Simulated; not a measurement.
Single-point calculation, with input and output: CaZn$_{2}$P$_{2}$ (charge −0.25)

CaZn$_{2}$P$_{2}$ (P-3m1, 5 atoms in the cell, total charge −0.25), computed with DFT PBE, scalar-relativistic, plane waves, PAW, no spin polarisation.

The structure derives from an entry of the Crystallography Open Database. Figures and captions count atoms from 1; the log counts them from 0 in places.

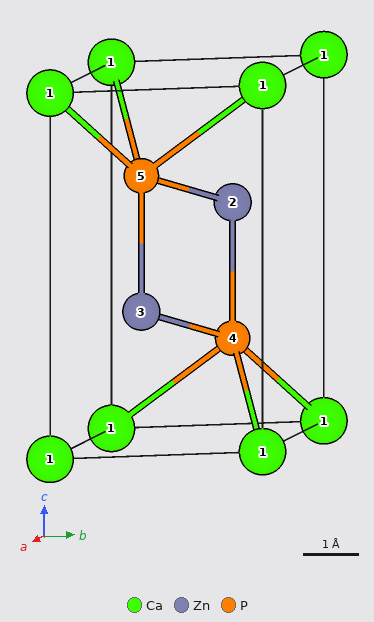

The structure as given in the input (ball-and-stick view of the cell of the calculation, seen slightly off an axis; atoms are numbered from 1 in the order of the input). An atom can appear more than once, as a periodic image. Near neighbours in the periodic cell (some may lie outside the picture): Ca has 6 P at 2.93 Å; Zn has 4 P at 2.44 to 2.54 Å; P has 3 Ca at 2.93 Å and 4 Zn at 2.44 to 2.54 Å.

Results in brief

```json
{"quantity": "outcome", "value": "converged"}
{"quantity": "space group (tolerance 0.01 Å)", "value": "P-3m1 (164)"}
{"quantity": "electrons treated", "value": "44.250"}
{"quantity": "free energy", "value": "−9967.5202 eV"}
{"quantity": "Fermi energy", "value": "9.587 eV"}
{"quantity": "gap on the k-point mesh", "value": "none (metallic)"}
{"quantity": "pressure", "value": "−1.00 GPa"}
{"quantity": "largest force (length of the vector)", "value": "0.170 eV/Å"}
{"quantity": "hardware", "value": "2 threads of Arm Neoverse N1, 98 GiB of memory available, shared host"}
{"quantity": "wall time", "value": "41 s (CPU time 81 s)"}
{"quantity": "peak memory", "value": "0.44 GiB"}
```

Notes

The cell is charged and computed with a neutralising background, so its energy and pressure depend on the cell and aren't those of a real crystal.

The input
```yaml
crystal:
  lattice:
    - [4.038, 0.0, 0.0]
    - [-2.019, 3.4970105805, 0.0]
    - [0.0, 0.0, 6.836]
  atoms:
    - { symbol: Ca, position: [0.0, 0.0, 0.0] }
    - { symbol: Zn, position: [0.3333333333, 0.6666666667, 0.6318] }
    - { symbol: Zn, position: [0.6666666667, 0.3333333333, 0.3682] }
    - { symbol: P, position: [0.3333333333, 0.6666666667, 0.2606] }
    - { symbol: P, position: [0.6666666667, 0.3333333333, 0.7394] }
total_charge: -0.25
basis:
  ecutwfc: 420
  fft_grid_basis: typed
kpoints:
  mp_grid: { grid: [9, 9, 6] }
hamiltonian:
  xc: pbe
  pseudopotentials: { kind: paw }
scf:
  occupations: { method: gaussian, width: 0.05 }
output:
  forces: true
  stress: true
  eigenvalues: true
  bader: true
  write_density: true
  volumetric_format: npy
```

Launched with:
```bash
dft run input.yaml --threads 2 --pin off --max-ram 4096MiB --backend cpu --events-out ev --progress --plain --runs-dir out
```

Log
```
Engine: dft, aarch64-unknown-linux-gnu
Pseudopotentials: kind: paw
Pseudopotential: Ca, paw, valence charge 10, recommended cutoff 420 eV (normal), Ca.paw
Pseudopotential: Zn, paw, valence charge 12, recommended cutoff 420 eV (normal), Zn.paw
Pseudopotential: P, paw, valence charge 5, recommended cutoff 420 eV (normal), P.paw
Functional definition: PBE
  parameter kappa = 0.804
  parameter beta = 0.06672455060314922
  exchange = pbe_x(kappa = kappa, mu = beta*pi^2/3)
  correlation = pbe_c(beta = beta)
Crystal: 5 atoms, lattice volume = 96.531 Å³
Basis set: ecut = 420 eV, 1883 PW (Γ), exchange–correlation on 54×54×96 points (8 copies of the dense FFT grid, shifted against one another)
Bands: 28, of which v1, the nominal top of the filled ones, is band 22 counted from 1 (21 counted from 0)
Symmetry: 12 space group operations
Space group: P-3m1 (ITA 164), of the structure as read, at distance tolerance 4.6e-5 Å
k-points: 62 of 486
Non-local potential: Ca, projectors of the file, l = 0: 3, l = 1: 2, l = 2: 2
Non-local potential: Zn, projectors of the file, l = 0: 2, l = 1: 2, l = 2: 3, l = 3: 1
Non-local potential: P, projectors of the file, l = 0: 2, l = 1: 2, l = 2: 2
PAW form: soft (Blöchl's): semilocal exchange-correlation on the pseudo side does not see the compensation charge
PAW one-centre angular grid: Ca, 110 points (default); XC on 64 Gauss nodes
PAW one-centre angular grid: Zn, 590 points (default); XC on 64 Gauss nodes
PAW one-centre angular grid: P, 110 points (default); XC on 64 Gauss nodes
Initial density: superposition of atomic densities (neutral atoms scaled as one to the charged cell's electrons: chi_scale 0, normalization atom), corrected by the library's trained network
Initial wavefunctions: pseudopotential atomic-orbital guess
Functional: x = pbe(κ = 0.804, μ = 0.2195149727645171), c = pbe(β = 0.06672455060314922)
SCF iter   1: F=—  HF=-9967.664510 eV  |F-HF|=—  |Δ(HF+E_count)|=         —  Δρ=2.53e-2  dr2=4.91e-1  ethr=1.77e-3  ⟨swp⟩=9.3  Hψ=10159  notcnv=0
preconditioner: auto → Kerker (q_TF=auto, 2.396 Å⁻¹)  [metal: Δε(μ)=0.037 eV  Ē_g=11.083 eV  σ=0.050 eV  W_gap=0.39  n_scr=22 (ndim 8)  ℏωp=24.6 eV  f_vac=0.008  D(μ)=0.54/eV (n_scr^D=2)]
SCF iter   2: F=—  HF=-9967.550782 eV  |F-HF|=—  |Δ(HF+E_count)|=   1.14e-1  Δρ=4.12e-3  dr2=3.88e-2  ethr=1.11e-3  ⟨swp⟩=2.0  Hψ=3512  notcnv=0  defer=87
SCF iter   3: F=—  HF=-9967.526165 eV  |F-HF|=—  |Δ(HF+E_count)|=   2.46e-2  Δρ=4.53e-3  dr2=4.08e-2  ethr=8.78e-5  ⟨swp⟩=2.0  Hψ=2928  notcnv=0  defer=87
SCF iter   4: F=—  HF=-9967.520389 eV  |F-HF|=—  |Δ(HF+E_count)|=   5.78e-3  Δρ=1.66e-3  dr2=8.92e-3  ethr=8.78e-5  ⟨swp⟩=2.5  Hψ=2686  notcnv=0  defer=87
SCF iter   5: F=—  HF=-9967.520227 eV  |F-HF|=—  |Δ(HF+E_count)|=   1.61e-4  Δρ=5.52e-4  dr2=9.53e-4  ethr=2.02e-5  ⟨swp⟩=2.9  Hψ=3448  notcnv=0  defer=85
SCF iter   6: F=—  HF=-9967.520162 eV  |F-HF|=—  |Δ(HF+E_count)|=   6.52e-5  Δρ=1.87e-4  dr2=4.18e-5  ethr=2.15e-6  ⟨swp⟩=3.0  Hψ=2786  notcnv=0  defer=85
SCF iter   7: F=—  HF=-9967.520167 eV  |F-HF|=—  |Δ(HF+E_count)|=   4.77e-6  Δρ=2.89e-5  dr2=8.16e-7  ethr=9.44e-8  ⟨swp⟩=3.0  Hψ=3108  notcnv=0  defer=85
SCF iter   8: F=—  HF=-9967.520168 eV  |F-HF|=—  |Δ(HF+E_count)|=   7.71e-7  Δρ=8.55e-6  dr2=1.25e-7  ethr=2.26e-10  ⟨swp⟩=11.0  Hψ=9157  notcnv=0
SCF iter   9: F=-9967.520168 eV  HF=-9967.520168 eV  |F-HF|=3.19e-9  |Δ(HF+E_count)|=   7.65e-8  Δρ=2.60e-6  dr2=2.10e-8  ethr=2.26e-10  ⟨swp⟩=4.2  Hψ=5175  notcnv=0
SCF 1 converged in 9 iterations: F = -9967.520168 eV  dr2 = 2.10e-8
  greatest PAW one-centre occupation: 0.995 electrons in one spin orbital (limit 2), on the Ca atom at site 0 (counted from 0), in its partial waves of l = 0
```

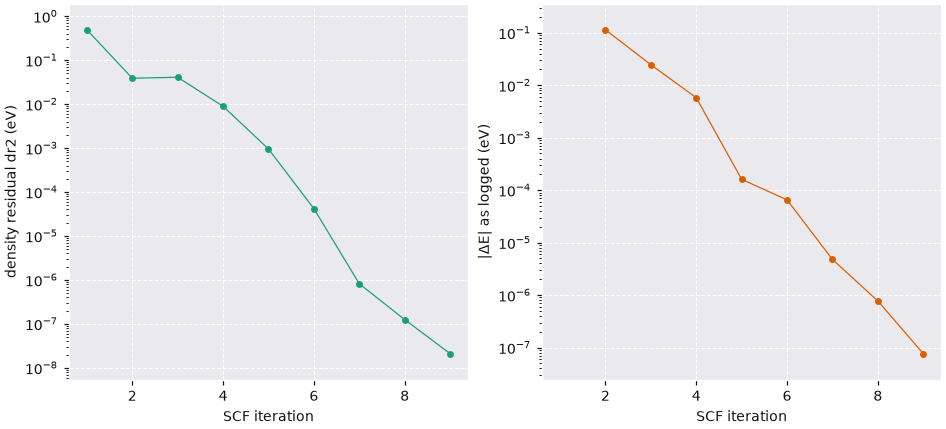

Convergence of the self-consistent field: density residual dr2 and size of the energy change against the SCF iteration. The residual falls almost steadily, with no more than small rises.

```
SCF converged after 9 iterations
Free energy (F): -9967.520168 eV
Harris-Foulkes:  -9967.520168 eV  (|F-HF|=3.19e-9)
Internal energy: -9967.519347 eV  (E = F + TS)
E sigma→0 (E₀):  -9967.519757 eV
Entropy (-TS):   -0.000820 eV (-0.164 meV/atom)
Fermi energy:    9.587397 eV
--- Per-component energies (eV) ---
  E_band       = -62.552002
  E_kinetic    = 685.013952
  E_local      = -4629.481632  (includes V_loc(G=0)·N_el)
  E_nonlocal   = 1357.102019
  E_hartree    = 1897.956237
  E_xc         = -538.899638
  E_vxc        = -402.303109  (∫ρ·V_xc dr)
  E_paw        = -5650.204463  (= ΣΔE_a)
  E_vpaw       = -868.792696  (= ΣTr[D̂ρ^β])
  E_aug_tail   = -0.000750  (compensation charges beyond the density's cutoff)
  E_ewald      = -3089.005072
  E_smearing   = -0.000820  (= −TS)
  E_closure    = -0.000000  (closes the sum)
  E_deformation_potential = -3.604595  (in the stress; not in F)
  Σ components = -9967.520168   (vs F -9967.520168, Δ=0.00e0)
--- Forces (eV/Å), atoms counted from 1 ---
  atom   1  Ca    -0.00000000     0.00000000     0.00000000
  atom   2  Zn     0.00000000    -0.00000000     0.12547542
  atom   3  Zn    -0.00000000     0.00000000    -0.12547542
  atom   4  P      0.00000000    -0.00000000     0.16986549
  atom   5  P     -0.00000000     0.00000000    -0.16986549
  max |Σ_I F_I| component: 2.78e-17 eV/Å
--- Stress (GPa, compression-positive) ---
       -0.279095       0.000000      -0.000000
        0.000000      -0.279095       0.000000
       -0.000000       0.000000      -2.442616
  P = ⅓ Tr σ = -1.0003 GPa (-10.003 kbar)
--- Band table (eV; the first three rows and the last of 62) ---
  k-point 0: bands = ["-32.3559", "-13.4307", "-13.3562", "-13.3562", "-3.4730", "-2.1800", "0.8961", "0.8961", "0.9631", "0.9631", "1.2134", "1.2134", "1.2416", "1.3255", "1.4589", "1.4589", "2.9121", "6.9889", "6.9889", "8.2042", "8.3065", "8.3065", "9.3108", "9.9794", "10.5821", "11.0517", "11.0517", "11.8819"]
  k-point 1: bands = ["-32.3559", "-13.4308", "-13.3562", "-13.3562", "-3.4201", "-2.2649", "0.8941", "0.8941", "0.9643", "0.9643", "1.1486", "1.2153", "1.2153", "1.3421", "1.4576", "1.4576", "3.1832", "7.0520", "7.0520", "7.5931", "8.1709", "8.1709", "9.3229", "10.4624", "10.7474", "11.1246", "11.1246", "11.8911"]
  k-point 2: bands = ["-32.3559", "-13.4311", "-13.3562", "-13.3562", "-3.2859", "-2.4616", "0.8901", "0.8901", "0.9666", "0.9666", "1.0293", "1.2189", "1.2189", "1.3489", "1.4551", "1.4551", "3.7861", "6.6437", "7.2348", "7.2348", "7.8611", "7.8611", "9.3552", "10.5112", "11.1313", "11.1313", "11.7511", "12.2236"]
  k-point 61: bands = ["-32.3479", "-13.4290", "-13.4290", "-13.4013", "-1.9127", "-1.9127", "1.0513", "1.0513", "1.0514", "1.1139", "1.1399", "1.2340", "1.2340", "1.3594", "1.6220", "1.6220", "3.1461", "3.1461", "4.2798", "5.3681", "6.4221", "6.4221", "10.3945", "10.3945", "12.3297", "12.7564", "12.8274", "12.8274"]
--- Bader charges: 5 sites ---
  site symbol  charge [e]  shift [e]
     0     Ca      1.3496     0.0002
     1     Zn      0.5189     0.0022
     2     Zn      0.5189     0.0022
     3      P     -1.3187     0.0021
     4      P     -1.3187     0.0021
  estimated error of the sums over rays = 5.3e-4 e
```

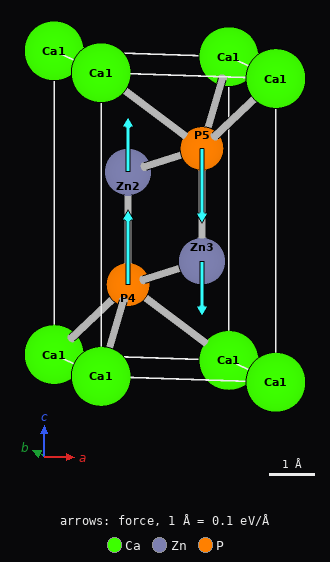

Forces on the atoms as teal arrows (ball-and-stick view of the cell of the calculation, seen slightly off an axis; atoms are numbered from 1 in the order of the input). The largest act on P4, P5 (0.17 eV/Å); Zn2, Zn3 (0.13 eV/Å). The geometry is not a stationary point of this energy.

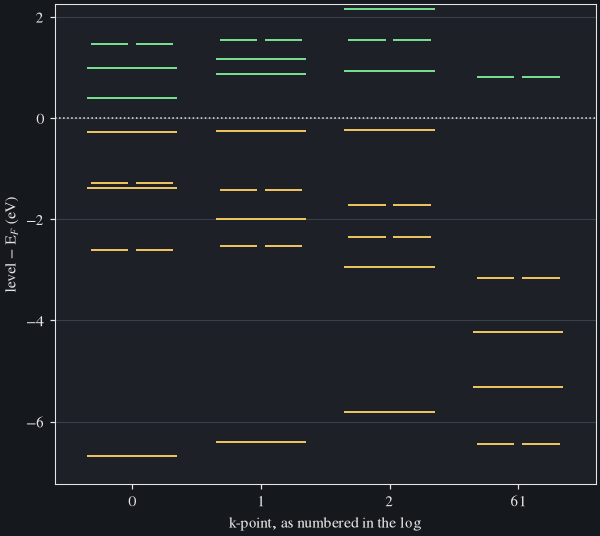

Kohn–Sham levels near the Fermi level (dotted) at the few k-points that the log prints; levels within 0.02 eV of each other stand side by side. The system is metallic on the full mesh.
